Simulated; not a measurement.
**SnH₂+ (doublet): from Hartree-Fock to the top rungs at distance Sn1–H2 = 4.530 Å, def2-SVP**

Aim: climb from Hartree-Fock through coupled cluster and multireference methods for SnH₂+ (doublet) at one geometry and basis, and see what each rung misses.

Computed with an electronic-structure code, Gaussian basis. Level: def2-SVP, core rule «outside noble gas», up to 9 orbitals frozen.

To be run: UHF; CCSD(T) on ROHF; CCSD(T) on UHF; BCCD(T) on ROHF; CISD; CCSDT(Q) on ROHF; CCSDT(Q) on UHF; CISDTQ; CASSCF and MRCISD+Q, 3 electrons in 3 orbitals; CASSCF and NEVPT2, 3 electrons in 3 orbitals; CASSCF and MRCISD+Q, 5 electrons in 6 orbitals; CASSCF and MRCISD+Q(relaxed), 5 electrons in 6 orbitals; CASSCF and NEVPT2, 5 electrons in 6 orbitals; Full CI.

25 further runs of the same task are left out: 6 for a known fault of the program, 19 that didn't finish.

**1. What is computed**

The geometry derives from a PBE0/def2-TZVP stationary point (not a proven minimum). One bond is set to the value named and the two fragments are kept rigid. No spin-orbit coupling is included. Elements past krypton take def2 core potentials.

3 atoms, charge 1, spin multiplicity 2.

Atoms are counted from 1 here; the program's logs count them from 0.

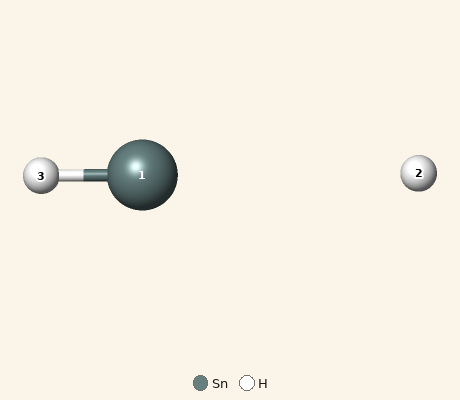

The structure; tin teal, hydrogen white; atoms are numbered from 1 in the order of the file.

Geometry (Å):

```
atom    x (Å)    y (Å)     z (Å)
 Sn1  0.00000  0.00000   0.95820
  H2  0.00000  0.00000  -3.57180
  H3  0.00000  0.00000   2.61360
```

In the tables R marks a restricted open-shell determinant and U an unrestricted one; 'valence' is the active space of 5 electrons in 6 orbitals; 'pair' is the active space of 3 electrons in 3 orbitals; energies count from the table's Hartree-Fock row.

**2. UHF**

Contents of in.yaml:

```yaml
crystal:
  periodic: [false, false, false]
  atoms:
    - {symbol: Sn, position_ang: [0.000000, 0.000000, 0.958200]}
    - {symbol: H, position_ang: [0.000000, 0.000000, -3.571800]}
    - {symbol: H, position_ang: [0.000000, 0.000000, 2.613600]}
basis:
  gaussian: {orbitals: def2-SVP}
total_charge: 1
magnetization: {spin_polarized: true, initial_magnetization: 1}
hamiltonian: {xc: hf}
output: {orbitals: {seedname: orbitals}}
```

Run with:

```sh
> dft run in.yaml --threads 1 --pin off --events-out ev --progress --plain --max-ram 2393MiB
```

Standard output:

```text
Functional definition: HF
  name "HF"
  cite "Fock, Z. Phys. 61, 126 (1930) doi:10.1007/BF01340294"
  parent pbe
  exchange = exact_x
  correlation = 0
445 factors; integrals over basis functions are off by at most 5.3e-4 eV
mean field evaluation 1: about -5826.7796 eV, gradient 6.2e0 eV
mean field evaluation 2: about -5826.7897 eV, gradient 6.2e0 eV
mean field evaluation 4: about -5827.2353 eV, gradient 3.6e-1 eV
mean field evaluation 8: about -5827.2368 eV, gradient 2.7e-4 eV
mean field evaluation 16: about -5821.0901 eV, gradient 1.1e1 eV
mean field evaluation 32: about -5823.7955 eV, gradient 7.5e0 eV
mean field -5827.23684393 eV, -214.1470041713 hartree, gradient 1.8e-5 eV, S^2 0.750001; 0 other end points of the search recorded, 0 dependent functions left out
reference -5827.23684393 eV, -214.1470041713 hartree; 12, 11 occupied and 24, 25 virtual orbitals, 445 factors
Total energy: -5827.23684393 eV, -214.1470041713 hartree
```

Run time: 0.36 s. Hardware: 1 thread of Intel Xeon Platinum 8488C, shared host.

From the report: ⟨S²⟩ of the determinant 0.750 (pure doublet: 0.75).

**3. CCSD(T) on ROHF**

Edit in.yaml of step 2 so:

```diff
@@ -9,4 +9,4 @@
 total_charge: 1
-magnetization: {spin_polarized: true, initial_magnetization: 1}
-hamiltonian: {xc: hf}
-output: {orbitals: {seedname: orbitals}}
+magnetization: {spin_polarized: false, initial_magnetization: 1}
+correlation: {method: ccsd_t, electrons: outside_noble_gas}
+output: {forces: true}
```

Same command.

Standard output (excerpt; [...] marks lines left out):

```text
Functional definition: HF
  name "HF"
  cite "Fock, Z. Phys. 61, 126 (1930) doi:10.1007/BF01340294"
  parent pbe
[...]
445 factors; integrals over basis functions are off by at most 5.3e-4 eV
[...]
mean field -5827.23682684 eV, -214.1470035432 hartree, gradient 2.8e-6 eV, S^2 0.750000; 0 other end points of the search recorded, 0 dependent functions left out
[...]
9 core orbitals not correlated: weight in the atoms' cores, before any rotation towards them, 0.999 or more for the frozen orbitals, at most 0.001 for the correlated occupied ones
reference -5827.23682684 eV, -214.1470035432 hartree; 3, 2 occupied and 24, 25 virtual orbitals, 445 factors
second order -1.29877176 eV of doubles, -0.00001488 eV of singles
cycle   1  -1.63280739 eV  change   -3.3e-1 eV  update   5.6e-2
[...]
cycle   9  -1.80648299 eV  change    4.2e-6 eV  update   2.4e-6
perturbative correction -0.02013812 eV, -0.0007400623 hartree
[...]
Total energy: -5829.06344795 eV, -214.2141306309 hartree
Atom 0 at     0.000000     0.000000     0.958200 Å, force    -0.000000    -0.000000    -1.760334 eV/Å
Atom 1 at     0.000000     0.000000    -3.571800 Å, force     0.000000    -0.000000     0.002391 eV/Å
Atom 2 at     0.000000     0.000000     2.613600 Å, force    -0.000000    -0.000000     1.757943 eV/Å
Dipole moment:     0.000000    -0.000000     0.127115 e Å
```

It took 1.3 s on 1 thread of Intel Xeon Platinum 8488C, shared host.

From the report: correlation -1.8266 eV; T1 0.009; largest double amplitude 0.07.

**4. CCSD(T) on UHF**

Edit in.yaml of step 3 so:

```diff
@@ -9,3 +9,3 @@
 total_charge: 1
-magnetization: {spin_polarized: false, initial_magnetization: 1}
+magnetization: {spin_polarized: true, initial_magnetization: 1}
 correlation: {method: ccsd_t, electrons: outside_noble_gas}
```

Launched as before.

Standard output (excerpt; [...] marks lines left out):

```text
Functional definition: HF
  name "HF"
  cite "Fock, Z. Phys. 61, 126 (1930) doi:10.1007/BF01340294"
  parent pbe
[...]
445 factors; integrals over basis functions are off by at most 5.3e-4 eV
[...]
mean field -5827.23684393 eV, -214.1470041713 hartree, gradient 2.2e-6 eV, S^2 0.750001; 12 other end points of the search recorded, 0 dependent functions left out
determinant -5827.23684393 eV, -214.1470041713 hartree, with singles and doubles -5829.04554460 eV, -214.2134726950 hartree
determinant -5825.50522692 eV, -214.0833684202 hartree, with singles and doubles -5826.79233387 eV, -214.1306687281 hartree
determinant -5824.96661406 eV, -214.0635747626 hartree, with singles and doubles -5826.39319219 eV, -214.1160005419 hartree
determinant -5824.96328734 eV, -214.0634525079 hartree, with singles and doubles -5826.38618568 eV, -214.1157430575 hartree
determinant -5821.78557148 eV, -213.9466736039 hartree, with singles and doubles -5822.75974833 eV, -213.9824739427 hartree
9 core orbitals not correlated: weight in the atoms' cores, before any rotation towards them, 0.999 or more for the frozen orbitals, at most 0.001 for the correlated occupied ones
reference -5827.23684393 eV, -214.1470041713 hartree; 3, 2 occupied and 24, 25 virtual orbitals, 445 factors
second order -1.29876943 eV of doubles, -0.00000000 eV of singles
cycle   1  -1.80317642 eV  change   -2.4e-2 eV  update   9.4e-3
[...]
cycle  11  -1.80646757 eV  change    4.3e-9 eV  update   2.4e-7
perturbative correction -0.02013815 eV, -0.0007400635 hartree
[...]
Total energy: -5829.06344965 eV, -214.2141306934 hartree
Atom 0 at     0.000000     0.000000     0.958200 Å, force    -0.000000    -0.000000    -1.760334 eV/Å
Atom 1 at     0.000000     0.000000    -3.571800 Å, force    -0.000000    -0.000000     0.002391 eV/Å
Atom 2 at     0.000000     0.000000     2.613600 Å, force    -0.000000     0.000000     1.757943 eV/Å
Dipole moment:     0.000000    -0.000000     0.127115 e Å
```

Wall time 2.3 s (1 thread of Intel Xeon Platinum 8488C, shared host).

From the report: ⟨S²⟩ of the determinant 0.750 (pure doublet: 0.75); correlation -1.8266 eV; T1 0.009; largest double amplitude 0.07.

**5. BCCD(T) on ROHF**

Edit in.yaml of step 4 so:

```diff
@@ -9,4 +9,3 @@
 total_charge: 1
-magnetization: {spin_polarized: true, initial_magnetization: 1}
-correlation: {method: ccsd_t, electrons: outside_noble_gas}
-output: {forces: true}
+magnetization: {spin_polarized: false, initial_magnetization: 1}
+correlation: {method: bccd_t, electrons: outside_noble_gas}
```

Same command.

Standard output (excerpt; [...] marks lines left out):

```text
Functional definition: HF
  name "HF"
  cite "Fock, Z. Phys. 61, 126 (1930) doi:10.1007/BF01340294"
  parent pbe
[...]
445 factors; integrals over basis functions are off by at most 5.3e-4 eV
[...]
mean field -5827.23682684 eV, -214.1470035432 hartree, gradient 2.8e-6 eV, S^2 0.750000; 0 other end points of the search recorded, 0 dependent functions left out
[...]
9 core orbitals not correlated: weight in the atoms' cores, before any rotation towards them, 0.999 or more for the frozen orbitals, at most 0.001 for the correlated occupied ones
reference -5827.23682684 eV, -214.1470035432 hartree; 3, 2 occupied and 24, 25 virtual orbitals, 445 factors
second order -1.29877176 eV of doubles, -0.00001488 eV of singles
cycle   1  -1.63551134 eV  change   -3.4e-1 eV  update   5.6e-2
[...]
cycle   9  -1.80603855 eV  change    3.5e-6 eV  update   2.4e-6
perturbative correction -0.02060238 eV, -0.0007571236 hartree
Total energy: -5829.06346777 eV, -214.2141313593 hartree
```

Run time: 1.2 s. Hardware: 1 thread of Intel Xeon Platinum 8488C, shared host.

From the report: correlation -1.8266 eV; largest double amplitude 0.07.

**6. CISD**

Edit in.yaml of step 5 so:

```diff
@@ -10,2 +10,2 @@
 magnetization: {spin_polarized: false, initial_magnetization: 1}
-correlation: {method: bccd_t, electrons: outside_noble_gas}
+correlation: {active_space: {ras: {orbitals: [2, 1, 24], electrons: 5, max_holes: 2, max_particles: 2}, fixed_orbitals: true}}
```

Same command.

Standard output:

```text
Functional definition: HF
  name "HF"
  cite "Fock, Z. Phys. 61, 126 (1930) doi:10.1007/BF01340294"
  parent pbe
  exchange = exact_x
  correlation = 0
445 factors; integrals over basis functions are off by at most 5.3e-4 eV
mean field evaluation 1: about -5826.7274 eV, gradient 8.2e0 eV
mean field evaluation 2: about -5826.7376 eV, gradient 8.3e0 eV
mean field evaluation 4: about -5827.2298 eV, gradient 7.5e-1 eV
mean field evaluation 8: about -5827.2359 eV, gradient 2.7e-1 eV
mean field -5827.23682684 eV, -214.1470035432 hartree, gradient 2.8e-6 eV, S^2 0.750000; 0 other end points of the search recorded, 0 dependent functions left out
reference -5827.23682684 eV, -214.1470035432 hartree; 12, 11 occupied and 24, 25 virtual orbitals, 445 factors
state -5829.00255443 eV, -214.2118928354 hartree
Total energy: -5829.00255443 eV, -214.2118928354 hartree
```

It took 0.6 s on 1 thread of Intel Xeon Platinum 8488C, shared host.

From the report: 2,173 determinants.

**7. CCSDT(Q) on ROHF**

Edit in.yaml of step 6 so:

```diff
@@ -10,2 +10,2 @@
 magnetization: {spin_polarized: false, initial_magnetization: 1}
-correlation: {active_space: {ras: {orbitals: [2, 1, 24], electrons: 5, max_holes: 2, max_particles: 2}, fixed_orbitals: true}}
+correlation: {method: ccsdt_q, electrons: outside_noble_gas}
```

Same command.

Standard output (excerpt; [...] marks lines left out):

```text
Functional definition: HF
  name "HF"
  cite "Fock, Z. Phys. 61, 126 (1930) doi:10.1007/BF01340294"
  parent pbe
[...]
734 factors; integrals over basis functions are off by at most 1.6e-7 eV
[...]
mean field -5827.23685399 eV, -214.1470045413 hartree, gradient 2.9e-6 eV, S^2 0.750000; 0 other end points of the search recorded, 0 dependent functions left out
[...]
9 core orbitals not correlated: weight in the atoms' cores, before any rotation towards them, 0.999 or more for the frozen orbitals, at most 0.001 for the correlated occupied ones
reference -5827.23685399 eV, -214.1470045413 hartree; 3, 2 occupied and 24, 25 virtual orbitals, 734 factors
second order -1.29878276 eV of doubles, -0.00001488 eV of singles
cycle   1  -1.63281485 eV  change   -3.3e-1 eV  update   5.8e-2
[...]
cycle  13  -1.83305180 eV  change    4.0e-7 eV  update   2.5e-7
perturbative correction -0.00062432 eV, -0.0000229434 hartree
Total energy: -5829.07053011 eV, -214.2143908957 hartree
```

Run time: 2.4 s. Hardware: 1 thread of Intel Xeon Platinum 8488C, shared host.

From the report: correlation -1.8337 eV; T1 0.009; largest double amplitude 0.07.

**8. CCSDT(Q) on UHF**

Edit in.yaml of step 7 so:

```diff
@@ -9,3 +9,3 @@
 total_charge: 1
-magnetization: {spin_polarized: false, initial_magnetization: 1}
+magnetization: {spin_polarized: true, initial_magnetization: 1}
 correlation: {method: ccsdt_q, electrons: outside_noble_gas}
```

Same command.

Standard output (excerpt; [...] marks lines left out):

```text
Functional definition: HF
  name "HF"
  cite "Fock, Z. Phys. 61, 126 (1930) doi:10.1007/BF01340294"
  parent pbe
[...]
734 factors; integrals over basis functions are off by at most 1.6e-7 eV
[...]
mean field -5827.23687108 eV, -214.1470051693 hartree, gradient 3.0e-6 eV, S^2 0.750001; 12 other end points of the search recorded, 0 dependent functions left out
determinant -5827.23687108 eV, -214.1470051693 hartree, with singles and doubles -5829.04557997 eV, -214.2134739949 hartree
determinant -5825.50525681 eV, -214.0833695185 hartree, with singles and doubles -5826.79236626 eV, -214.1306699185 hartree
determinant -5824.96665655 eV, -214.0635763238 hartree, with singles and doubles -5826.39323426 eV, -214.1160020878 hartree
determinant -5824.96331823 eV, -214.0634536429 hartree, with singles and doubles -5826.38621930 eV, -214.1157442928 hartree
determinant -5821.78560683 eV, -213.9466749031 hartree, with singles and doubles -5822.75978169 eV, -213.9824751688 hartree
9 core orbitals not correlated: weight in the atoms' cores, before any rotation towards them, 0.999 or more for the frozen orbitals, at most 0.001 for the correlated occupied ones
reference -5827.23687108 eV, -214.1470051693 hartree; 3, 2 occupied and 24, 25 virtual orbitals, 734 factors
second order -1.29878043 eV of doubles, -0.00000000 eV of singles
cycle   1  -1.63279716 eV  change   -3.3e-1 eV  update   5.8e-2
[...]
cycle  13  -1.83303479 eV  change    3.9e-7 eV  update   2.5e-7
perturbative correction -0.00062624 eV, -0.0000230140 hartree
Total energy: -5829.07053211 eV, -214.2143909693 hartree
```

It took 3 s on 1 thread of Intel Xeon Platinum 8488C, shared host.

From the report: ⟨S²⟩ of the determinant 0.750 (pure doublet: 0.75); correlation -1.8337 eV; T1 0.009; largest double amplitude 0.07.

**9. CISDTQ**

Edit in.yaml of step 8 so:

```diff
@@ -9,3 +9,3 @@
 total_charge: 1
-magnetization: {spin_polarized: true, initial_magnetization: 1}
-correlation: {method: ccsdt_q, electrons: outside_noble_gas}
+magnetization: {spin_polarized: false, initial_magnetization: 1}
+correlation: {active_space: {ras: {orbitals: [2, 1, 24], electrons: 5, max_holes: 4, max_particles: 4}, fixed_orbitals: true}}
```

The command is unchanged.

Standard output:

```text
Functional definition: HF
  name "HF"
  cite "Fock, Z. Phys. 61, 126 (1930) doi:10.1007/BF01340294"
  parent pbe
  exchange = exact_x
  correlation = 0
445 factors; integrals over basis functions are off by at most 5.3e-4 eV
mean field evaluation 1: about -5826.7274 eV, gradient 8.2e0 eV
mean field evaluation 2: about -5826.7376 eV, gradient 8.3e0 eV
mean field evaluation 4: about -5827.2298 eV, gradient 7.5e-1 eV
mean field evaluation 8: about -5827.2359 eV, gradient 2.7e-1 eV
mean field -5827.23682684 eV, -214.1470035432 hartree, gradient 2.8e-6 eV, S^2 0.750000; 0 other end points of the search recorded, 0 dependent functions left out
reference -5827.23682684 eV, -214.1470035432 hartree; 12, 11 occupied and 24, 25 virtual orbitals, 445 factors
state -5829.07068265 eV, -214.2143965014 hartree
Total energy: -5829.07068265 eV, -214.2143965014 hartree
```

It took 1.4 s on 1 thread of Intel Xeon Platinum 8488C, shared host.

From the report: 123,064 determinants.

**10. CASSCF and MRCISD+Q, 3 electrons in 3 orbitals**

Edit in.yaml of step 9 so:

```diff
@@ -10,2 +10,2 @@
 magnetization: {spin_polarized: false, initial_magnetization: 1}
-correlation: {active_space: {ras: {orbitals: [2, 1, 24], electrons: 5, max_holes: 4, max_particles: 4}, fixed_orbitals: true}}
+correlation: {method: fic_mrcisd_q, electrons: outside_noble_gas, active_space: {window: {electrons: 3, orbitals: 3}}}
```

The command is unchanged.

Standard output (excerpt; [...] marks lines left out):

```text
Functional definition: HF
  name "HF"
  cite "Fock, Z. Phys. 61, 126 (1930) doi:10.1007/BF01340294"
  parent pbe
[...]
445 factors; integrals over basis functions are off by at most 5.3e-4 eV
[...]
mean field -5827.23682684 eV, -214.1470035432 hartree, gradient 2.8e-6 eV, S^2 0.750000; 0 other end points of the search recorded, 0 dependent functions left out
reference -5827.23682684 eV, -214.1470035432 hartree; 12, 11 occupied and 24, 25 virtual orbitals, 445 factors
state -5827.65076517 eV, -214.1622154963 hartree
contracted CI cycle   1: correlation 0.00000000 eV, 0.0000000000 hartree, residual 7.38e0 eV
contracted CI cycle   2: correlation -1.30102436 eV, -0.0478117635 hartree, residual 1.75e0 eV
contracted CI cycle   3: correlation -1.37711846 eV, -0.0506081699 hartree, residual 6.99e-1 eV
[...]
contracted CI cycle   3: correlation -1.38140876 eV, -0.0507658355 hartree, residual 6.46e-1 eV
contracted CI cycle   4: correlation -1.39302387 eV, -0.0511926831 hartree, residual 2.36e-1 eV
contracted CI cycle   5: correlation -1.39462696 eV, -0.0512515953 hartree, residual 9.30e-2 eV
contracted CI cycle   6: correlation -1.39495780 eV, -0.0512637536 hartree, residual 4.25e-2 eV
contracted CI cycle   7: correlation -1.39499883 eV, -0.0512652616 hartree, residual 1.31e-2 eV
contracted CI cycle   8: correlation -1.39500245 eV, -0.0512653945 hartree, residual 4.13e-3 eV
contracted CI cycle   9: correlation -1.39500282 eV, -0.0512654082 hartree, residual 1.33e-3 eV
contracted CI cycle  10: correlation -1.39500286 eV, -0.0512654097 hartree, residual 4.40e-4 eV
state -5827.62468368 eV, -214.1612570192 hartree; corrected -5829.08378085 eV, -214.2148778514 hartree
state -5827.65076517 eV, -214.1622154963 hartree; corrected -5829.11675985 eV, -214.2160898071 hartree
Total energy: -5829.11675985 eV, -214.2160898071 hartree
```

Wall time 0.96 s (1 thread of Intel Xeon Platinum 8488C, shared host).

From the report: 9 determinants; active occupations 1.97, 1.00, 0.03.

**11. CASSCF and NEVPT2, 3 electrons in 3 orbitals**

Edit in.yaml of step 10 so:

```diff
@@ -10,2 +10,2 @@
 magnetization: {spin_polarized: false, initial_magnetization: 1}
-correlation: {method: fic_mrcisd_q, electrons: outside_noble_gas, active_space: {window: {electrons: 3, orbitals: 3}}}
+correlation: {method: sc_nevpt2, electrons: outside_noble_gas, active_space: {window: {electrons: 3, orbitals: 3}}}
```

Same command.

Standard output (excerpt; [...] marks lines left out):

```text
Functional definition: HF
  name "HF"
  cite "Fock, Z. Phys. 61, 126 (1930) doi:10.1007/BF01340294"
  parent pbe
[...]
445 factors; integrals over basis functions are off by at most 5.3e-4 eV
[...]
mean field -5827.23682684 eV, -214.1470035432 hartree, gradient 2.8e-6 eV, S^2 0.750000; 0 other end points of the search recorded, 0 dependent functions left out
reference -5827.23682684 eV, -214.1470035432 hartree; 12, 11 occupied and 24, 25 virtual orbitals, 445 factors
state -5827.65076517 eV, -214.1622154963 hartree
state -5827.65076517 eV, -214.1622154963 hartree; corrected -5828.59470146 eV, -214.1969045153 hartree
state -5827.62468368 eV, -214.1612570192 hartree
state -5827.62468368 eV, -214.1612570192 hartree; corrected -5828.57317249 eV, -214.1961133402 hartree
state -5827.65076517 eV, -214.1622154963 hartree; corrected -5828.59470146 eV, -214.1969045153 hartree
Total energy: -5828.59470146 eV, -214.1969045153 hartree
```

Run time: 0.69 s. Hardware: 1 thread of Intel Xeon Platinum 8488C, shared host.

From the report: 9 determinants; active occupations 1.97, 1.00, 0.03.

**12. CASSCF and MRCISD+Q, 5 electrons in 6 orbitals**

Edit in.yaml of step 11 so:

```diff
@@ -10,2 +10,2 @@
 magnetization: {spin_polarized: false, initial_magnetization: 1}
-correlation: {method: sc_nevpt2, electrons: outside_noble_gas, active_space: {window: {electrons: 3, orbitals: 3}}}
+correlation: {method: fic_mrcisd_q, electrons: outside_noble_gas, active_space: {window: {electrons: 5, orbitals: 6}, shells: [{species: H, l: s, shell: 1}, {species: Sn, l: s, shell: 5}, {species: Sn, l: p, shell: 5}]}}
```

Launched as before.

Standard output (excerpt; [...] marks lines left out):

```text
Functional definition: HF
  name "HF"
  cite "Fock, Z. Phys. 61, 126 (1930) doi:10.1007/BF01340294"
  parent pbe
[...]
734 factors; integrals over basis functions are off by at most 1.6e-7 eV
[...]
mean field -5827.23685399 eV, -214.1470045413 hartree, gradient 2.9e-6 eV, S^2 0.750000; 0 other end points of the search recorded, 0 dependent functions left out
reference -5827.23685399 eV, -214.1470045413 hartree; 12, 11 occupied and 24, 25 virtual orbitals, 734 factors
state -5828.36686857 eV, -214.1885318110 hartree
contracted CI cycle   1: correlation 0.00000000 eV, 0.0000000000 hartree, residual 6.11e0 eV
contracted CI cycle   2: correlation -0.65791199 eV, -0.0241778196 hartree, residual 1.30e0 eV
contracted CI cycle   3: correlation -0.68806824 eV, -0.0252860414 hartree, residual 3.27e-1 eV
contracted CI cycle   4: correlation -0.68968827 eV, -0.0253455765 hartree, residual 7.70e-2 eV
contracted CI cycle   5: correlation -0.68978860 eV, -0.0253492636 hartree, residual 1.81e-2 eV
contracted CI cycle   6: correlation -0.68979434 eV, -0.0253494745 hartree, residual 5.08e-3 eV
contracted CI cycle   7: correlation -0.68979474 eV, -0.0253494893 hartree, residual 1.24e-3 eV
contracted CI cycle   8: correlation -0.68979477 eV, -0.0253494902 hartree, residual 3.51e-4 eV
state -5828.36686857 eV, -214.1885318110 hartree; corrected -5829.06802818 eV, -214.2142989513 hartree
Total energy: -5829.06802818 eV, -214.2142989513 hartree
Checks for a lower state left out: starts, orbital_swaps
```

Run time: 1.1 s. Hardware: 1 thread of Intel Xeon Platinum 8488C, shared host.

From the report: 76 determinants; active occupations 1.98, 1.91, 1.00, 0.04, 0.04, 0.03.

(Part 1 of 2 ends here.)
